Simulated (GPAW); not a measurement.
# Li2Se (Fm-3m): the Se K absorption edge, part 3 of 3

What does one-electron theory with a core hole give for the Se K edge of Li2Se (Fm-3m)?

GPAW 26.7.0; X-ray absorption from dipole matrix elements to empty bands, plane-wave PAW LDA.

So far. Step 3 (Spectrum without a core hole, Se atom 1): Main maxima below 30 eV (height): 4.6 eV (1.62), 7.8 eV (1.80), 14.0 eV (1.17) and 23.0 eV (1.01). A K edge sees empty p states on the absorber. Step 5 (Spectrum with FCH, Se atom 1): Main maxima below 30 eV (height): 4.6 eV (1.87), 11.6 eV (1.06) and 21.8 eV (0.84). 

## 8. Spectrum with FCH, Se atom 1

A smaller cell brings the holes closer; here they are 4.2 Å apart.

Changed against the first core-hole run: supercell atoms from 18 to 6; the field's mesh follows (2×2×2 to 3×3×2).

xas.py

```python
import numpy as np
from ase import Atoms
from ase.parallel import parprint, paropen
from gpaw import GPAW, PW, FermiDirac, Mixer, MixerDif, setup_paths
from gpaw.test import gen
setup_paths.insert(0, '.')
gen('Se', name='fch1s', xcname='LDA', corehole=(1, 0, 1), write_xml=True)
from gpaw.mpi import world
world.barrier()

atoms = Atoms('Se2Li4',
    cell=[[0, -3.0025, -3.0025],
     [0, -3.0025, 3.0025],
     [-6.005, 0, 0]],
    scaled_positions=[[0, 0, 0],
     [0.5, 0.5, 0.5],
     [0.5, 0, 0.25],
     [0, 0.5, 0.75],
     [0.5, 0, 0.75],
     [0, 0.5, 0.25]],
    pbc=True)
atoms.calc = calc = GPAW(legacy_gpaw=True, mode=PW(500), xc='LDA', setups={0: 'fch1s'},
    kpts={'size': (3, 3, 2), 'gamma': True}, occupations=FermiDirac(0.02),
    charge=0, mixer=Mixer(0.1, 5, 50), maxiter=150,
    convergence={'density': 0.0001}, txt='scf.txt')
energy = atoms.get_potential_energy() + calc.get_reference_energy()
ef = calc.get_fermi_level()
out = dict(energy=energy, fermi=ef, forces=atoms.get_forces().tolist())
parprint(f'all-electron energy {energy:.4f} eV, Fermi level {ef:.4f} eV')
ev = np.array([[calc.get_eigenvalues(k, s) for k in range(len(calc.get_ibz_k_points()))] for s in range(calc.get_number_of_spins())])
out['homo'], out['lumo'], out['counts'] = ev[ev < ef].max(), ev[ev > ef].min(), sorted(set((ev < ef).sum((0, 2)).tolist()))
out['filled'] = (ev[:, 0] < ef).sum(1).tolist()

from ase.units import Ha
from gpaw.xas import dipole_matrix_elements
nb = int(calc.get_number_of_electrons() / 2) + 68
top, nb = nb, nb + 8 + nb // 12
nscf = calc.fixed_density(kpts={'size': (3, 3, 2), 'gamma': True}, nbands=nb,
    convergence={'bands': top, 'eigenstates': 1e-5}, maxiter=60, txt='nscf.txt')
cell = atoms.cell.array
ops = [cell.T @ U.T @ np.linalg.inv(cell.T) for U in nscf.wfs.kd.symmetry.op_scc]
filled = [8]  # bands filled in the ground state, by spin
E = np.arange(-6, 34, 0.1)
fwhm = np.interp(E, [4, 25], [2.33, 3.5])
Y, X, zero, highest = 0, 0, 1e9, 1e9
for spin in range(nscf.get_number_of_spins()):
    wfs = nscf.wfs
    A = dipole_matrix_elements(wfs.setups[0])
    eps = np.zeros((wfs.kd.nibzkpts, nb))
    d = np.zeros((3, A.shape[1], wfs.kd.nibzkpts, nb), complex)
    for kpt in wfs.kpt_u:
        if kpt.s == spin and 0 in kpt.P_ani:
            eps[kpt.k] = kpt.eps_n * Ha
            d[:, :, kpt.k] = (kpt.weight * wfs.nspins / 2) ** 0.5 * np.inner(A, kpt.P_ani[0])
    world.sum(eps)
    world.sum(d)
    T = np.einsum('amkn,bmkn->abkn', d, d.conj()).real
    T = sum(np.einsum('ai,ijkn,bj->abkn', R, T, R) for R in ops) / len(ops)
    empty = np.ones_like(eps, bool) & (np.arange(nb) >= filled[spin])
    zero, highest = min(zero, eps[empty].min()), min(highest, eps[:, top - 1].min())
    lines = [(eps, T, empty)] if spin == 0 else lines + [(eps, T, empty)]
for eps, T, empty in lines:
    f = np.einsum('aakn->akn', T).reshape(3, -1)
    x = eps.ravel() - zero
    w = np.interp(x, E, fwhm) / 2.35482
    g = np.exp(-0.5 * ((E[:, None] - x) / w) ** 2) / (w * (2 * np.pi) ** 0.5)
    Y = Y + (f * empty.ravel()) @ g.T
    X = X + (f * ~empty.ravel()) @ g.T
out.update(E=E.round(2).tolist(), xas=Y.tolist(), xes=X.tolist(), zero=zero, valid=highest - zero, nk=len(eps), nb=nb)
for i in range(0, len(E), 10):
    parprint(f'{E[i]:7.2f}', *(f'{v:10.3e}' for v in Y[:, i]))
import json
with paropen('out.json', 'w') as f:
    json.dump(out, f)
```

The run is started by

```sh
OMP_NUM_THREADS=1 mpirun -n 4 gpaw python xas.py
```

Numbers of over 12 decimals in the logs are rounded to 6 here.

The log of the run:

```text
Input parameters:
  convergence: {density: 0.0001}
  kpts: {gamma: True,
         size: (3, 3, 2)}
  maxiter: 150
  mixer: {backend: pulay,
          beta: 0.1,
          method: separate,
          nmaxold: 5,
          weight: 50}
  mode: {ecut: 500.0,
         name: pw}
  occupations: {fixmagmom: False,
                name: fermi-dirac,
                width: 0.02}
  setups: {0: fch1s}

Initialize ...

[...]
*p    :     0.350513
*d    :     0.000000
--------------------------------

Diagonalizing with gridspacing h=0.050

state   all-electron     PAW
-------------------------------
4s:      -1.105925    -1.106630
4p:      -0.649487    -0.650084
*d:                   -0.134651
*f:                   -0.017877
-------------------------------
all-electron energy -120189.5468 eV, Fermi level 3.0268 eV
[...]
32.00  9.832e-08  1.229e-07  1.229e-07
  33.00  1.033e-07  1.170e-07  1.170e-07
[key lines of the parts left out:]
Converged after 16 iterations.
Dipole moment: (-0.000000, -0.000000, -0.000000) |e|*Ang
Free energy:    -37.946868
Fermi level: 3.02681
```

Elapsed: 9.2 s, on 4 MPI ranks of Arm Neoverse V2, shared host; peak memory 0.19 GiB; 36 s of CPU time.

These settings depart from the first run's and aren't meant as converged.

Against the first run the r.m.s. difference is 17 %. The highest intensity below 24 eV goes from 4.6 eV (1.87) to 5.0 eV (2.04).

| E (eV) | first run | this run |
| --- | --- | --- |
| -2.0 | 0.00 | 0.00 |
| -0.5 | 0.04 | 0.04 |
| 1.0 | 0.46 | 0.24 |
| 2.5 | 1.11 | 0.71 |
| 4.0 | 1.76 | 1.71 |
| 5.5 | 1.75 | 1.90 |
| 7.0 | 1.37 | 1.23 |
| 8.5 | 0.86 | 0.94 |
| 10.0 | 0.82 | 1.04 |
| 11.5 | 1.06 | 1.45 |
| 13.0 | 0.92 | 1.00 |
| 14.5 | 0.80 | 0.67 |
| 16.0 | 0.69 | 0.62 |
| 17.5 | 0.76 | 0.69 |
| 19.0 | 0.79 | 0.88 |
| 20.5 | 0.80 | 1.02 |
| 22.0 | 0.84 | 0.89 |
| 23.5 | 0.75 | 0.76 |
| 25.0 | 0.68 | 0.64 |
| 26.5 | 0.76 | 0.64 |
| 28.0 | 0.85 | 0.73 |
| 29.5 | 0.95 | 0.95 |
| 31.0 | 1.13 | 1.19 |

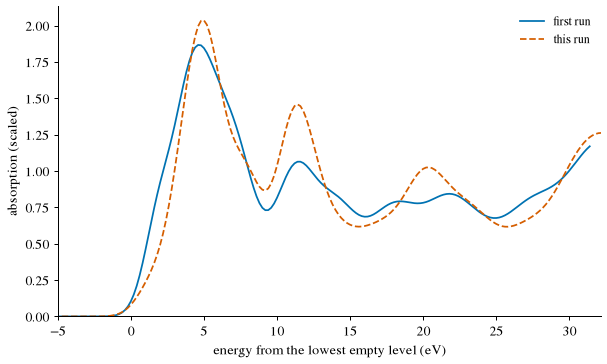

This run beside the first core-hole run.

## 9. Spectrum with FCH, Se atom 1

This attempt departs from the first core-hole run: mixing parameter to 0.9 and limit of SCF steps to 100.

xas.py, as its differences from that of step 8:

```diff
@@ -10,16 +10,28 @@
 
-atoms = Atoms('Se2Li4',
-    cell=[[0, -3.0025, -3.0025],
-     [0, -3.0025, 3.0025],
-     [-6.005, 0, 0]],
+atoms = Atoms('Se6Li12',
+    cell=[[3.0025, 6.005, 3.0025],
+     [6.005, -3.0025, -3.0025],
+     [3.0025, 3.0025, -6.005]],
     scaled_positions=[[0, 0, 0],
+     [0.5, 0.16666667, 0.16666667],
+     [0, 0.33333333, 0.33333333],
      [0.5, 0.5, 0.5],
-     [0.5, 0, 0.25],
-     [0, 0.5, 0.75],
-     [0.5, 0, 0.75],
-     [0, 0.5, 0.25]],
+     [0, 0.66666667, 0.66666667],
+     [0.5, 0.83333333, 0.83333333],
+     [0.125, 0.375, 0.625],
+     [0.625, 0.54166667, 0.79166667],
+     [0.125, 0.70833333, 0.95833333],
+     [0.625, 0.875, 0.125],
+     [0.125, 0.04166667, 0.29166667],
+     [0.625, 0.20833333, 0.45833333],
+     [0.375, 0.125, 0.875],
+     [0.875, 0.29166667, 0.04166667],
+     [0.375, 0.45833333, 0.20833333],
+     [0.875, 0.625, 0.375],
+     [0.375, 0.79166667, 0.54166667],
+     [0.875, 0.95833333, 0.70833333]],
     pbc=True)
 atoms.calc = calc = GPAW(legacy_gpaw=True, mode=PW(500), xc='LDA', setups={0: 'fch1s'},
-    kpts={'size': (3, 3, 2), 'gamma': True}, occupations=FermiDirac(0.02),
-    charge=0, mixer=Mixer(0.1, 5, 50), maxiter=150,
+    kpts={'size': (2, 2, 2), 'gamma': True}, occupations=FermiDirac(0.02),
+    charge=0, mixer=Mixer(0.9, 5, 50), maxiter=100,
     convergence={'density': 0.0001}, txt='scf.txt')
@@ -35,5 +47,5 @@
 from gpaw.xas import dipole_matrix_elements
-nb = int(calc.get_number_of_electrons() / 2) + 68
+nb = int(calc.get_number_of_electrons() / 2) + 196
 top, nb = nb, nb + 8 + nb // 12
-nscf = calc.fixed_density(kpts={'size': (3, 3, 2), 'gamma': True}, nbands=nb,
+nscf = calc.fixed_density(kpts={'size': (2, 2, 2), 'gamma': True}, nbands=nb,
     convergence={'bands': top, 'eigenstates': 1e-5}, maxiter=60, txt='nscf.txt')
@@ -41,3 +53,3 @@
 ops = [cell.T @ U.T @ np.linalg.inv(cell.T) for U in nscf.wfs.kd.symmetry.op_scc]
-filled = [8]  # bands filled in the ground state, by spin
+filled = [24]  # bands filled in the ground state, by spin
 E = np.arange(-6, 34, 0.1)
```

The log of the run:

```text
Input parameters:
  convergence: {density: 0.0001}
  kpts: {gamma: True,
         size: (2, 2, 2)}
  maxiter: 100
  mixer: {backend: pulay,
          beta: 0.9,
          method: separate,
          nmaxold: 5,
          weight: 50}
  mode: {ecut: 500.0,
         name: pw}
  occupations: {fixmagmom: False,
                name: fermi-dirac,
                width: 0.02}
  setups: {0: fch1s}

Initialize ...

[...]
*p    :     0.350513
*d    :     0.000000
--------------------------------

Diagonalizing with gridspacing h=0.050

state   all-electron     PAW
-------------------------------
4s:      -1.105925    -1.106630
4p:      -0.649487    -0.650084
*d:                   -0.134651
*f:                   -0.017877
-------------------------------
all-electron energy -385903.0896 eV, Fermi level 2.9090 eV
[...]
32.00  1.140e-07  1.097e-07  1.140e-07
  33.00  1.052e-07  1.148e-07  1.052e-07
[key lines of the parts left out:]
Converged after 14 iterations.
Dipole moment: (0.000000, -0.000000, -0.000000) |e|*Ang
Free energy:    -85.924770
Fermi level: 2.90897
```

Wall time 1.7 min (4 MPI ranks); peak memory 0.39 GiB.

The risk here was that the mixing parameter is far too large, yet the run reaches the same energy as before to within 5 meV: the setting changed the path, not the result.

The scaled spectrum changes by 0 % r.m.s. The highest intensity below 24 eV stays at 4.6 eV.

## 10. What the core hole does

Both curves are counted from their own zero, so only the shift of weight within the empty states shows.

| E (eV) | no hole | FCH |
| --- | --- | --- |
| -2.0 | 0.00 | 0.00 |
| -1.0 | 0.01 | 0.01 |
| 0.0 | 0.08 | 0.10 |
| 1.0 | 0.26 | 0.46 |
| 2.0 | 0.50 | 0.92 |
| 3.0 | 0.90 | 1.32 |
| 4.0 | 1.50 | 1.76 |
| 5.0 | 1.53 | 1.85 |
| 6.0 | 1.20 | 1.62 |
| 7.0 | 1.52 | 1.37 |
| 8.0 | 1.79 | 1.03 |
| 9.0 | 1.35 | 0.75 |
| 10.0 | 0.91 | 0.82 |
| 11.0 | 0.84 | 1.03 |
| 12.0 | 0.94 | 1.04 |
| 13.0 | 1.09 | 0.92 |
| 14.0 | 1.17 | 0.84 |
| 15.0 | 1.04 | 0.75 |
| 16.0 | 0.82 | 0.69 |
| 17.0 | 0.76 | 0.73 |
| 18.0 | 0.73 | 0.79 |
| 19.0 | 0.65 | 0.79 |
| 20.0 | 0.64 | 0.78 |
| 21.0 | 0.76 | 0.82 |
| 22.0 | 0.93 | 0.84 |
| 23.0 | 1.01 | 0.79 |
| 24.0 | 0.91 | 0.71 |
| 25.0 | 0.69 | 0.68 |
| 26.0 | 0.51 | 0.72 |
| 27.0 | 0.43 | 0.80 |
| 28.0 | 0.47 | 0.85 |
| 29.0 | 0.68 | 0.91 |
| 30.0 | 1.02 | 1.00 |
| 31.0 | 1.31 | 1.13 |

With each curve scaled to its own mean, the area from −2 to 6 eV with the hole is 7.2 against 5.4, and the centre of weight from −1 to 20 eV moves by -0.6 eV: the hole pulls the absorber's empty states down.

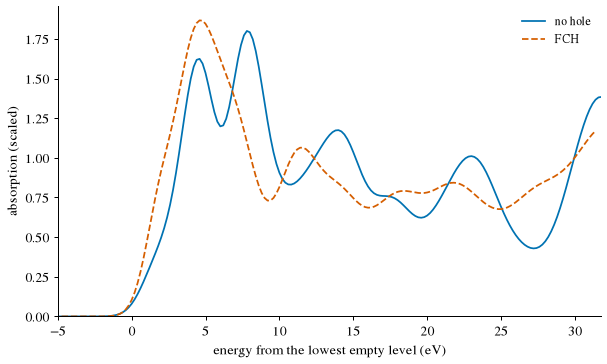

The Se K edge with and without the core hole, each from its own zero; the highest intensity below 24 eV lies at 4.6 eV with the hole.

## 11. Outcome

| Quantity | Value |
| --- | --- |
| absorber and edge | Se K, atom 1 of the ground-state input (counted from 1) |
| surroundings | 8 Li at 2.60 Å (cubic, site symmetry m-3m) |
| highest intensity below 24 eV | 4.6 eV above the zero, height 1.87 |

**Reading.** The Se K edge of atom 1, with 8 Li at 2.60 Å (cubic, site symmetry m-3m), has its highest intensity of the first 24 eV at 4.6 eV above the zero, 1.9 times the mean level of the first 20 eV (Gaussian full width 2.33 eV up to 4 eV, rising linearly to 3.5 eV at 25 eV). With each curve scaled to its own mean, the area from −2 to 6 eV with the hole is 7.2 against 5.4, and the centre of weight from −1 to 20 eV moves by -0.6 eV: the hole pulls the absorber's empty states down. A cell with holes 4.2 Å apart changes the curve by 17 % r.m.s. (16 % after the best shift). The script folds with a Gaussian, whereas the core hole's own line is a Lorentzian, so the onset is too steep and the first peak too high. The mesh is coarse (0.52 Å⁻¹ between points), so small maxima may be mesh ripples. The structure is a published determination, not relaxed.

[Banner, clock and machine lines of the logs are left out without a mark of their own.]

[Logs are printed without paths, hosts, clocks, repeated set-up lines and the standing remarks that a program may print on its own settings, such as how far it seeks lower states.]

[Hosts, paths, dates, database ids (printed as entryN), source tags and the programs' standing remarks are cut or masked in the printed files.]

[Lists of maxima count a maximum above −3 eV only where it reaches 4 % of the highest in the window and stands out from its surroundings by 2 % of it (1.5 % where it reaches 55 %); shoulders and weaker maxima are passed over, and of the rest the first, up to two pre-edge ones and the few strongest are named.]
